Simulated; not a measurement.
# Ge₂+ (quartet): correlated methods under varied settings

Aim: run Ge₂+ (quartet) at one geometry under a spread of methods and options, and see what each costs and gives.

The runs use an electronic-structure code, Gaussian basis; the settings change from run to run.

18 further runs of the same task are left out: 9 that didn't finish, 9 set aside as unsound or not needed.

### 1 The system

The geometry is a PBE0/def2-TZVP stationary point (not a proven minimum) of the parent state, kept for this charge and spin. No spin-orbit coupling is included. The filled d shell of Ge may be among the frozen orbitals whatever the setting's name suggests; the logs give the count.

2 atoms, charge 1, spin multiplicity 4.

Atoms are counted from 1 here; the program's logs count them from 0.

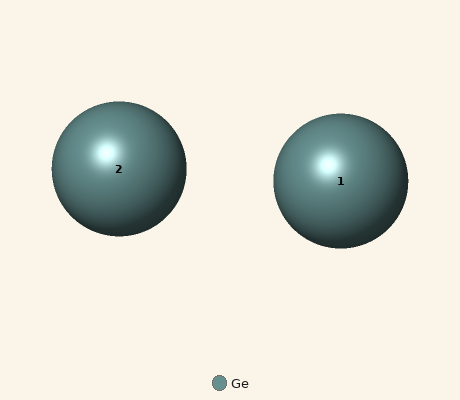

The geometry (germanium teal); atoms are numbered from 1 in the order of the file.

### 2 CASSCF(9,7)/cc-pVDZ

in.yaml

```yaml
crystal:
  periodic: [false, false, false]
  atoms:
    - {symbol: Ge, position_ang: [0.000000, 0.000000, 0.000000]}
    - {symbol: Ge, position_ang: [0.000000, 0.000000, 2.383102]}
basis:
  gaussian: {orbitals: cc-pVDZ, point_charges: [{charge: 1.00, position_ang: [3.958, -0.727, -0.090]}]}
total_charge: 1
magnetization: {spin_polarized: false, initial_magnetization: 3}
correlation: {active_space: {window: {electrons: 9, orbitals: 7}, states: [{multiplicity: 4, weights: [0.5, 0.5, 1]}], root: 1}}
```

On the command line:

```bash
$ dft run in.yaml --threads 1 --pin off --events-out ev --progress --plain --max-ram 2393MiB
```

What it wrote:

```text
Functional definition: HF
  name "HF"
  cite "Fock, Z. Phys. 61, 126 (1930) doi:10.1007/BF01340294"
  parent pbe
  exchange = exact_x
  correlation = 0
1055 factors; integrals over basis functions are off by at most 1.8e-7 eV
mean field evaluation 1: about -112934.0572 eV, gradient 5.7e0 eV
mean field evaluation 2: about -112934.1455 eV, gradient 5.7e0 eV
mean field evaluation 4: about -112934.3503 eV, gradient 1.4e0 eV
mean field evaluation 8: about -112934.3715 eV, gradient 3.6e-2 eV
mean field evaluation 16: about -112934.3388 eV, gradient 4.8e-1 eV
mean field evaluation 32: about -112934.2053 eV, gradient 1.0e0 eV
mean field -112934.37148725 eV, -4150.2616024900 hartree, gradient 6.6e-6 eV, S^2 3.750000; 4 other end points of the search recorded, 0 dependent functions left out
reference -112934.37148725 eV, -4150.2616024900 hartree; 33, 30 occupied and 21, 24 virtual orbitals, 1055 factors
state -112934.82822448 eV, -4150.2783872738 hartree
state -112932.75215455 eV, -4150.2020931110 hartree
state -112932.50542443 eV, -4150.1930259463 hartree
Total energy: -112932.75215455 eV, -4150.2020931110 hartree
```

Run time: 35 s. Hardware: 1 thread of Intel Xeon at 2.50GHz, shared host.

From the report: 245 determinants; active occupations (of the averaged states) 2.00, 1.99, 1.91, 1.01, 0.75, 0.72, 0.61.

### 3 HF/def2-mTZVP

in.yaml

```yaml
crystal:
  periodic: [false, false, false]
  atoms:
    - {symbol: Ge, position_ang: [0.000000, 0.000000, 0.000000]}
    - {symbol: Ge, position_ang: [0.000000, 0.000000, 2.383102]}
basis:
  gaussian: {orbitals: def2-mTZVP}
total_charge: 1
magnetization: {spin_polarized: true, initial_magnetization: 3}
hamiltonian: {xc: hf}
scf: {lower_state_search: full}
output: {forces: true, orbitals: {seedname: orbitals}}
```

The command is unchanged.

What it wrote, shortened:

```text
Functional definition: HF
  name "HF"
  cite "Fock, Z. Phys. 61, 126 (1930) doi:10.1007/BF01340294"
  parent pbe
[...]
676 factors; integrals over basis functions are off by at most 7.7e-4 eV
[...]
mean field -112939.05046981 eV, -4150.4335519275 hartree, gradient 5.1e-6 eV, S^2 3.762386; 5 other end points of the search recorded, 0 dependent functions left out
[...]
reference -112939.05046981 eV, -4150.4335519275 hartree; 33, 30 occupied and 39, 42 virtual orbitals, 676 factors
Total energy: -112939.05046981 eV, -4150.4335519275 hartree
Atom 0 at     0.000000     0.000000     0.000000 Å, force     0.000000     0.000000    -0.160513 eV/Å
Atom 1 at     0.000000     0.000000     2.383102 Å, force    -0.000000    -0.000000     0.160513 eV/Å
Dipole moment:    -0.000000    -0.000000     0.000000 e Å
```

Wall time 21 s (1 thread of Intel Xeon at 2.50GHz, shared host).

From the report: ⟨S²⟩ of the determinant 3.762 (pure quartet: 3.75).

### 4 BCCD(T) on ROHF/STO-3G

in.yaml

```yaml
crystal:
  periodic: [false, false, false]
  atoms:
    - {symbol: Ge, position_ang: [0.000000, 0.000000, 0.000000]}
    - {symbol: Ge, position_ang: [0.000000, 0.000000, 2.383102]}
basis:
  gaussian: {orbitals: STO-3G, fitting: {mean_field: def2-universal-jkfit}}
total_charge: 1
magnetization: {spin_polarized: false, initial_magnetization: 3}
correlation: {method: bccd_t, electrons: outside_noble_gas, diis_vectors: 4}
output: {forces: true}
```

Same command.

What it wrote, shortened:

```text
Functional definition: HF
  name "HF"
  cite "Fock, Z. Phys. 61, 126 (1930) doi:10.1007/BF01340294"
  parent pbe
[...]
532 factors; integrals over basis functions are off by at most 1.6e-2 eV
[...]
mean field -111654.72824887 eV, -4103.2355808529 hartree, gradient 7.0e-6 eV, S^2 3.750000; 11 other end points of the search recorded, 0 dependent functions left out
[...]
determinant -111654.72824887 eV, -4103.2355808529 hartree, with singles and doubles -111656.83609757 eV, -4103.3130428638 hartree
determinant -111654.64215619 eV, -4103.2324170051 hartree, with singles and doubles -111656.83045624 eV, -4103.3128355488 hartree
determinant -111653.34099421 eV, -4103.1846001845 hartree, with singles and doubles -111654.57157563 eV, -4103.2298232174 hartree
determinant -111651.93478226 eV, -4103.1329228486 hartree, with singles and doubles -111653.76460337 eV, -4103.2001675340 hartree
[...]
determinant -111654.64215619 eV, -4103.2324170051 hartree, with singles and doubles -111656.83016265 eV, -4103.3128247598 hartree
28 core orbitals not correlated, not the lowest: weight in the atoms' cores, before any rotation towards them, 0.871 or more for the frozen orbitals, at most 0.128 for the correlated occupied ones
reference -111654.64215619 eV, -4103.2324170051 hartree; 5, 2 occupied and 3, 6 virtual orbitals, 532 factors
second order -1.67332598 eV of doubles, -0.04935161 eV of singles
cycle   1  -2.18530189 eV  change    2.7e-3 eV  update   3.2e-3
[...]
cycle   9  -2.18480963 eV  change   -4.9e-8 eV  update   2.9e-7
perturbative correction -0.07090295 eV, -0.0026056353 hartree
WARN: these amplitudes may be one of several solutions (largest doubles amplitude 0.16, level shift 0.63 eV)
[...]
Total energy: -111656.89786877 eV, -4103.3153129135 hartree
Atom 0 at     0.000000     0.000000     0.000000 Å, force    -0.000000    -0.000000     1.449335 eV/Å
Atom 1 at     0.000000     0.000000     2.383102 Å, force     0.000000     0.000000    -1.449336 eV/Å
Dipole moment:    -0.000000    -0.000000    -0.000000 e Å
```

Run time: 20 s. Hardware: 1 thread of Intel Xeon at 2.50GHz, shared host.

From the report: correlation -2.2557 eV; largest double amplitude 0.16. The report flags that the cluster equations may have other roots.

### 5 CISD/def2-TZVP

in.yaml

```yaml
crystal:
  periodic: [false, false, false]
  atoms:
    - {symbol: Ge, position_ang: [0.000000, 0.000000, 0.000000]}
    - {symbol: Ge, position_ang: [0.000000, 0.000000, 2.383102]}
basis:
  gaussian: {orbitals: def2-TZVP}
total_charge: 1
magnetization: {spin_polarized: false, initial_magnetization: 3}
correlation: {active_space: {ras: {orbitals: [2, 3, 63], electrons: 7, max_holes: 2, max_particles: 2}, fixed_orbitals: true}}
accuracy: high
output: {forces: true}
```

Launched as before.

What it wrote, shortened:

```text
Functional definition: HF
  name "HF"
  cite "Fock, Z. Phys. 61, 126 (1930) doi:10.1007/BF01340294"
  parent pbe
[...]
1245 factors; integrals over basis functions are off by at most 4.6e-9 eV
[...]
mean field -112939.21226544 eV, -4150.4394978075 hartree, gradient 2.7e-8 eV, S^2 3.750000; 4 other end points of the search recorded, 0 dependent functions left out
reference -112939.21226544 eV, -4150.4394978075 hartree; 33, 30 occupied and 63, 66 virtual orbitals, 1245 factors
state -112943.14472816 eV, -4150.5840131469 hartree
[...]
Total energy: -112943.14472816 eV, -4150.5840131469 hartree
Atom 0 at     0.000000     0.000000     0.000000 Å, force     0.000000    -0.000000    -0.327019 eV/Å
Atom 1 at     0.000000     0.000000     2.383102 Å, force    -0.000000     0.000000     0.327019 eV/Å
Dipole moment:    -0.000000     0.000000     0.000000 e Å
```

Run time: 87 s. Hardware: 1 thread of Intel Xeon at 2.50GHz, shared host; peak memory 0.84 GiB.

From the report: 28,651 determinants.

### 6 All runs side by side

 † marks a result that the program doubts.

```csv
level,correlated,functions,energy (eV),time
"CASSCF(9,7)/cc-pVDZ (excited root 1 of an average, beside a point charge)",,54,-112932.7522,35 s
HF/def2-mTZVP,,72,-112939.0505,21 s
BCCD(T) on ROHF/STO-3G †,outside noble gas,36,-111656.8979,20 s
CISD/def2-TZVP,outside noble gas,96,-112943.1447,87 s
```

### 7 Summary of results

| quantity | value |
| --- | --- |
| runs | 4 |
| quickest | BCCD(T) on ROHF/STO-3G †, 20 s |
| slowest | CISD/def2-TZVP, 87 s |

**Reading.** Total energies in different bases, with other cores or another treatment of relativity can't be set against each other. CISD/def2-TZVP took 4 times as long as BCCD(T) on ROHF/STO-3G †; the jobs differ in more than the method.
